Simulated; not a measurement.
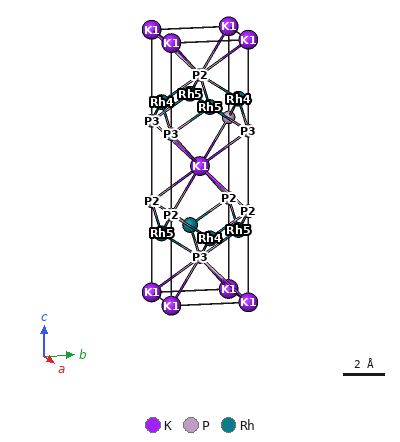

*The starting structure (ball-and-stick view of the cell 2 times as large as that of the calculation, set on its symmetry axes, seen slightly off an axis; atoms are numbered from 1 in the order of the input). An atom can appear more than once, as a periodic image.*

Near neighbours in the periodic cell (some may lie outside the picture): K has 8 P at 3.41 Å; P has 4 K at 3.41 Å and 4 Rh at 2.32 Å; Rh has 4 P at 2.32 Å.

# KRh$_{2}$P$_{2}$: geometry relaxation (part 1 of 2)

The run: geometry relaxation of KRh$_{2}$P$_{2}$ (I4/mmm, 5 atoms in the cell). Method and program: DFT r2SCAN, scalar-relativistic, plane waves, PAW, no spin polarisation.

The structure derives from an entry of the Crystallography Open Database. Figures and captions count atoms from 1; the log counts them from 0 in places.

### The program's output
```
basis.fft_grid_basis auto: the FFT boxes are laid along the combinations [[1, -1, 0], [0, 1, 0], [1, 0, 1]] of the cell's own vectors, 5.516, 7.102 and 3.900 Å long. The dense box has 45×54×30 points. Along the cell's own vectors, as sized, it would have 54×54×54, 2.16 times as many. Of the 16 symmetry operations that the crystal satisfies within crystal.symmetry.tolerance (time reversal apart; of a slab, those that keep its plane) the dense box along the cell's own vectors carries 16, and the one as laid loses 14 of those. basis.fft_grid_basis: typed keeps the cell's own vectors: state it where this run's energies or levels are differenced outside the engine with another run's, or held beside a run that keeps those vectors. Those combinations have planes normal to reciprocal vector 3, as the cell's own vectors have. Each planar average written beside output.write_density, output.write_potential has a row for each plane of the box: 30. The volumetric files lie along those combinations, not along the cell's own vectors: a cube or XSF file states them, and fields.json those of NumPy files.
Engine: dft, aarch64-unknown-linux-gnu
Pseudopotentials: kind: paw
Pseudopotential: K, paw, valence charge 9, recommended cutoff 500 eV (meta_gga), K.paw
Pseudopotential: P, paw, valence charge 5, recommended cutoff 500 eV (meta_gga), P.paw
Pseudopotential: Rh, paw, valence charge 17, recommended cutoff 500 eV (meta_gga), Rh.paw
Functional definition: r2SCAN
  parameter k0 = 0.174
  parameter k1 = 0.065
  parameter a1 = 4.9479
  exchange = r2scan_x(k0 = k0, k1 = k1, a1 = a1)
  correlation = r2scan_c
Crystal: 5 atoms, lattice volume = 99.559 Å³
Basis set: ecut = 500 eV, 2495 PW (Γ), FFT grids on a1−a2, a2, a1+a3, exchange–correlation on 180×216×120 points (64 copies of the dense FFT grid, shifted against one another)
Bands: 32, of which v1, the nominal top of the filled ones, is band 27 counted from 1 (26 counted from 0)
Symmetry: 16 space group operations
Space group: I4/mmm (ITA 139), of the structure as read, at distance tolerance 4.6e-5 Å
k-points: 163 of 1728
Non-local potential: K, projectors of the file, l = 0: 3, l = 1: 2, l = 2: 2
Non-local potential: P, projectors of the file, l = 0: 2, l = 1: 2, l = 2: 2
Non-local potential: Rh, projectors of the file, l = 0: 3, l = 1: 2, l = 2: 2, l = 3: 1
PAW form: soft (Blöchl's): semilocal exchange-correlation on the pseudo side does not see the compensation charge
PAW frozen core: K, regenerated for the run's functional (the file was generated under x = pbe(κ = 0.804, μ = 0.2195149727645171), c = pbe(β = 0.06672455060314922))
PAW frozen core: P, regenerated for the run's functional (the file was generated under x = pbe(κ = 0.804, μ = 0.2195149727645171), c = pbe(β = 0.06672455060314922))
PAW frozen core: Rh, regenerated for the run's functional (the file was generated under x = pbe(κ = 0.804, μ = 0.2195149727645171), c = pbe(β = 0.06672455060314922))
PAW one-centre angular grid: K, 302 points (default); XC on 160 Gauss nodes
PAW one-centre angular grid: P, 302 points (default); XC on 160 Gauss nodes
PAW one-centre angular grid: Rh, 590 points (default); XC on 160 Gauss nodes
Initial density: superposition of atomic densities (neutral atoms: chi_scale 0, normalization atom), corrected by the library's trained network
Initial wavefunctions: pseudopotential atomic-orbital guess
Functional: x = r2scan, c = r2scan; τ floored in thin density (d = 2e-4 eV/Å³)
SCF iter   1: F=—  HF=-15895.583877 eV  |F-HF|=—  |Δ(HF+E_count)|=         —  Δρ=6.28e-3  dr2=2.40e-2  dr2_τ=4.56e-2  ethr=1.77e-3  ⟨swp⟩=7.4  Hψ=23604  notcnv=0
preconditioner: auto → LDOS  [metal: Δε(μ)=0.005 eV  Ē_g=9.390 eV  σ=0.100 eV  W_gap=0.03  n_scr=24 (ndim 8)  ℏωp=22.0 eV  f_vac=0.028  D(μ)=1.81/eV (n_scr^D=10)  β→1.0]
SCF iter   2: F=—  HF=-15895.613669 eV  |F-HF|=—  |Δ(HF+E_count)|=   2.98e-2  Δρ=1.75e-3  dr2=3.82e-3  dr2_τ=4.33e-4  ethr=4.52e-5  ⟨swp⟩=3.1  Hψ=14051  notcnv=0  defer=143
SCF iter   3: F=—  HF=-15895.612540 eV  |F-HF|=—  |Δ(HF+E_count)|=   1.13e-3  Δρ=4.29e-4  dr2=1.91e-4  dr2_τ=1.71e-5  ethr=7.21e-6  ⟨swp⟩=2.0  Hψ=8098  notcnv=0  defer=143
SCF iter   4: F=—  HF=-15895.612539 eV  |F-HF|=—  |Δ(HF+E_count)|=   9.64e-7  Δρ=2.44e-4  dr2=5.49e-5  dr2_τ=5.59e-6  ethr=3.61e-7  ⟨swp⟩=2.2  Hψ=9222  notcnv=0  defer=143
SCF iter   5: F=—  HF=-15895.612658 eV  |F-HF|=—  |Δ(HF+E_count)|=   1.19e-4  Δρ=4.56e-5  dr2=2.03e-6  dr2_τ=1.73e-7  ethr=1.04e-7  ⟨swp⟩=2.0  Hψ=7099  notcnv=0  defer=143
SCF iter   6: F=—  HF=-15895.612658 eV  |F-HF|=—  |Δ(HF+E_count)|=   9.39e-8  Δρ=1.11e-5  dr2=1.26e-7  dr2_τ=6.27e-9  ethr=3.84e-9  ⟨swp⟩=2.1  Hψ=8170  notcnv=0  defer=143
SCF iter   7: F=-15895.612658 eV  HF=-15895.612658 eV  |F-HF|=1.05e-9  |Δ(HF+E_count)|=   2.52e-8  Δρ=1.56e-6  dr2=1.43e-9  dr2_τ=6.21e-10  ethr=1.89e-10  ⟨swp⟩=15.1  Hψ=41252  notcnv=0
SCF 1 converged in 7 iterations: F = -15895.612658 eV  dr2 = 1.43e-9
  greatest PAW one-centre occupation: 1.000 electrons in one spin orbital (limit 2), on the Rh atom at site 4 (counted from 0), in its partial waves of l = 1
relax step   1: F+E_penalty+E_count = -15895.61265797 eV  Δ(F+E_penalty+E_count) = +0.000e0 eV  max|allowed force component| = 1.552e-2 eV/Å  Δτ_max = 0.0000 Å  P = +0.308 GPa  Ω = 99.559 Å³  (7 SCF iters, dr2 threshold 1.00e-7 eV, accepted)
Crystal: 5 atoms, lattice volume = 100.022 Å³
Basis set: ecut = 500 eV, 2519 PW (Γ), FFT grids on a1−a2, a2, a1+a3, exchange–correlation on 180×216×120 points (64 copies of the dense FFT grid, shifted against one another)
Initial density: handed on by an earlier stage of this run
Initial wavefunctions: those handed on with the density
iter 1 solved again at ethr=2.12e-6 eV; its pass at ethr=3.10e-3 eV (dr2=1.13e-3 eV) is discarded
SCF iter   1: F=—  HF=-15895.611212 eV  |F-HF|=—  |Δ(HF+E_count)|=         —  Δρ=7.78e-4  dr2=1.07e-3  dr2_τ=1.67e-3  ethr=2.12e-6  ⟨swp⟩=3.0  Hψ=26067  notcnv=0
preconditioner: auto → LDOS  [metal: Δε(μ)=0.004 eV  Ē_g=9.373 eV  σ=0.100 eV  W_gap=0.02  n_scr=24 (ndim 8)  ℏωp=22.0 eV  f_vac=0.031  D(μ)=1.77/eV (n_scr^D=10)  β→1.0]
SCF iter   2: F=—  HF=-15895.613149 eV  |F-HF|=—  |Δ(HF+E_count)|=   1.94e-3  Δρ=6.48e-4  dr2=3.68e-4  dr2_τ=6.71e-5  ethr=2.01e-6  ⟨swp⟩=2.1  Hψ=9105  notcnv=0
SCF iter   3: F=—  HF=-15895.613207 eV  |F-HF|=—  |Δ(HF+E_count)|=   5.84e-5  Δρ=1.03e-4  dr2=1.07e-5  dr2_τ=1.37e-6  ethr=6.95e-7  ⟨swp⟩=2.3  Hψ=8503  notcnv=0
SCF iter   4: F=-15895.613207 eV  HF=-15895.613207 eV  |F-HF|=8.36e-8  |Δ(HF+E_count)|=   5.65e-8  Δρ=2.40e-5  dr2=4.35e-7  dr2_τ=6.57e-8  ethr=8.23e-10  ⟨swp⟩=12.2  Hψ=46155  notcnv=0
SCF 2 converged in 4 iterations: F = -15895.613207 eV  dr2 = 4.35e-7
relax step   2: F+E_penalty+E_count = -15895.61320691 eV  Δ(F+E_penalty+E_count) = -5.489e-4 eV  max|allowed force component| = 6.825e-3 eV/Å  Δτ_max = 0.0042 Å  P = +0.053 GPa  Ω = 100.022 Å³  energy of the carried Pulay correction = -6.373e-5 eV  (4 SCF iters, dr2 threshold 4.36e-7 eV, accepted)
Crystal: 5 atoms, lattice volume = 100.181 Å³
Basis set: ecut = 500 eV, 2529 PW (Γ), FFT grids on a1−a2, a2, a1+a3, exchange–correlation on 180×216×120 points (64 copies of the dense FFT grid, shifted against one another)
iter 1 solved again at ethr=2.62e-7 eV; its pass at ethr=3.10e-3 eV (dr2=1.39e-4 eV) is discarded
SCF iter   1: F=—  HF=-15895.612663 eV  |F-HF|=—  |Δ(HF+E_count)|=         —  Δρ=2.55e-4  dr2=1.26e-4  dr2_τ=4.83e-4  ethr=2.62e-7  ⟨swp⟩=3.0  Hψ=27318  notcnv=0
preconditioner: auto → LDOS  [metal: Δε(μ)=0.013 eV  Ē_g=9.371 eV  σ=0.100 eV  W_gap=0.07  n_scr=24 (ndim 8)  ℏωp=21.9 eV  f_vac=0.031  D(μ)=1.74/eV (n_scr^D=10)  β→1.0]
SCF iter   2: F=—  HF=-15895.613152 eV  |F-HF|=—  |Δ(HF+E_count)|=   4.88e-4  Δρ=2.05e-4  dr2=3.50e-5  dr2_τ=6.44e-6  ethr=2.37e-7  ⟨swp⟩=2.1  Hψ=9567  notcnv=0
SCF iter   3: F=—  HF=-15895.613273 eV  |F-HF|=—  |Δ(HF+E_count)|=   1.22e-4  Δρ=5.17e-5  dr2=2.42e-6  dr2_τ=2.28e-7  ethr=6.60e-8  ⟨swp⟩=2.9  Hψ=10391  notcnv=0
SCF iter   4: F=—  HF=-15895.613273 eV  |F-HF|=—  |Δ(HF+E_count)|=   7.15e-8  Δρ=1.46e-5  dr2=1.72e-7  dr2_τ=2.43e-8  ethr=4.57e-9  ⟨swp⟩=2.1  Hψ=7964  notcnv=0
SCF iter   5: F=-15895.613273 eV  HF=-15895.613273 eV  |F-HF|=1.05e-9  |Δ(HF+E_count)|=   1.06e-8  Δρ=1.73e-6  dr2=2.09e-9  dr2_τ=2.25e-10  ethr=9.58e-11  ⟨swp⟩=11.6  Hψ=39031  notcnv=0
SCF 3 converged in 5 iterations: F = -15895.613273 eV  dr2 = 2.09e-9
relax step   3: F+E_penalty+E_count = -15895.61327334 eV  Δ(F+E_penalty+E_count) = -6.643e-5 eV  max|allowed force component| = 2.414e-3 eV/Å  Δτ_max = 0.0013 Å  P = +0.000 GPa  Ω = 100.181 Å³  energy of the carried Pulay correction = -8.548e-5 eV  (5 SCF iters, dr2 threshold 5.08e-8 eV, accepted)
Initial wavefunctions: pseudopotential atomic-orbital guess (no wavefunctions were taken with the density)
iter 1 solved again at ethr=8.86e-8 eV; its pass at ethr=3.10e-3 eV (dr2=4.70e-5 eV) is discarded
SCF iter   1: F=—  HF=-15895.612924 eV  |F-HF|=—  |Δ(HF+E_count)|=         —  Δρ=2.46e-4  dr2=1.11e-6  dr2_τ=9.31e-8  ethr=8.86e-8  ⟨swp⟩=4.9  Hψ=41384  notcnv=0
preconditioner: auto → LDOS  [metal: Δε(μ)=0.016 eV  Ē_g=9.372 eV  σ=0.100 eV  W_gap=0.09  n_scr=24 (ndim 8)  ℏωp=21.9 eV  f_vac=0.031  D(μ)=1.74/eV (n_scr^D=10)  β→1.0]
SCF iter   2: F=—  HF=-15895.613357 eV  |F-HF|=—  |Δ(HF+E_count)|=   4.33e-4  Δρ=6.24e-6  dr2=6.42e-8  dr2_τ=3.33e-9  ethr=2.09e-9  ⟨swp⟩=2.8  Hψ=9341  notcnv=0
SCF iter   3: F=—  HF=-15895.613357 eV  |F-HF|=—  |Δ(HF+E_count)|=   9.33e-9  Δρ=2.15e-6  dr2=5.53e-9  dr2_τ=6.27e-10  ethr=1.21e-10  ⟨swp⟩=2.3  Hψ=8363  notcnv=0
SCF iter   4: F=—  HF=-15895.613357 eV  |F-HF|=—  |Δ(HF+E_count)|=  9.64e-11  Δρ=5.06e-7  dr2=2.64e-10  dr2_τ=1.99e-11  ethr=1.04e-11  ⟨swp⟩=2.1  Hψ=7689  notcnv=0
SCF iter   5: F=—  HF=-15895.613357 eV  |F-HF|=—  |Δ(HF+E_count)|=  6.91e-11  Δρ=3.20e-7  dr2=9.87e-11  dr2_τ=1.61e-11  ethr=1.00e-12  ⟨swp⟩=10.0  Hψ=32296  notcnv=0
SCF iter   6: F=-15895.613357 eV  HF=-15895.613357 eV  |F-HF|=3.64e-12  |Δ(HF+E_count)|=  1.64e-11  Δρ=4.68e-8  dr2=2.10e-12  dr2_τ=1.06e-13  ethr=1.00e-12  ⟨swp⟩=6.9  Hψ=24656  notcnv=0
SCF 4 converged in 6 iterations: F = -15895.613357 eV  dr2 = 2.10e-12
relax step   4: F+E_penalty+E_count = -15895.61335670 eV  Δ(F+E_penalty+E_count) = -8.336e-5 eV  max|allowed force component| = 2.421e-3 eV/Å  Δτ_max = 0.0000 Å  P = +0.000 GPa  Ω = 100.181 Å³  stress off target by 6.40e-3 GPa  SCF on the basis re-selected at this cell (its energy is not comparable with the rows above)  (6 SCF iters)
```

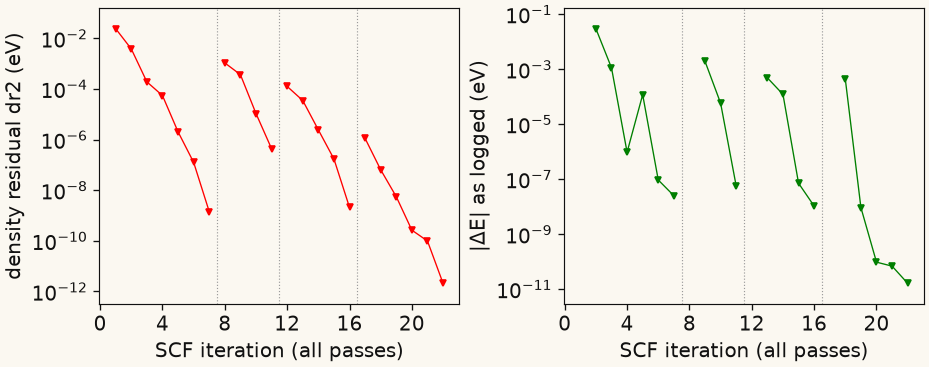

*Convergence of the self-consistent field: density residual dr2 and size of the energy change against the SCF iteration. The dotted lines part the SCF passes of the relaxation: geometry steps, rejected trials and re-solves on a re-selected basis.*

The passes take 7, 4, 5 and 6 iterations.

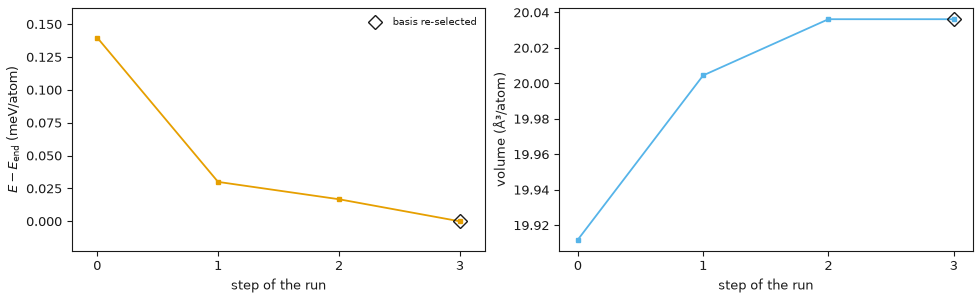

*Progress of the relaxation, step by step (the first geometry is step 0 here and step 1 in the log).*

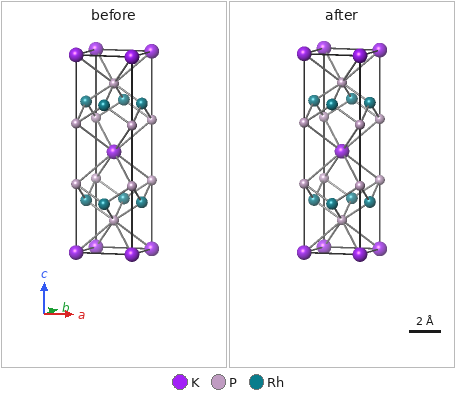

*Before (left) and after (right) the relaxation, at one scale (ball-and-stick view of the cell 2 times as large as that of the calculation, set on its symmetry axes, seen at an oblique angle).*

Over 2 geometry steps the energy falls by 0.1 meV per atom. The largest force component goes from 0.016 to 0.0024 eV/Å. The pressure goes from 0.31 to 0.00 GPa. The largest moves relative to the cell, 0.006 Å, are those of P2 and P3. Rh and K stay in place. Cell: a = b 3.900 → 3.901 Å (0.0 %), c 13.090 → 13.166 Å (+0.6 %). Volume +0.6 %. Among the contacts that change: K1–P2 3.411 → 3.421 Å. The space group stays I4/mmm (No. 139). A last SCF at the same geometry on a re-selected plane-wave basis shifts the energy by next to nothing (0.0 meV per atom). (Atoms are counted from 1 in the order of the input.)

Timing: a run of the r2SCAN cell relaxation behind this (5 atoms in its input) took 4.8 min of wall time on one thread of Arm Neoverse V1, with a peak memory of 1 GiB. The command was `dft run input.yaml --threads 1 --pin off --max-ram 2560MiB --backend cpu --events-out ev --progress --plain --runs-dir out`. The host was shared with other jobs. The program was a development build.
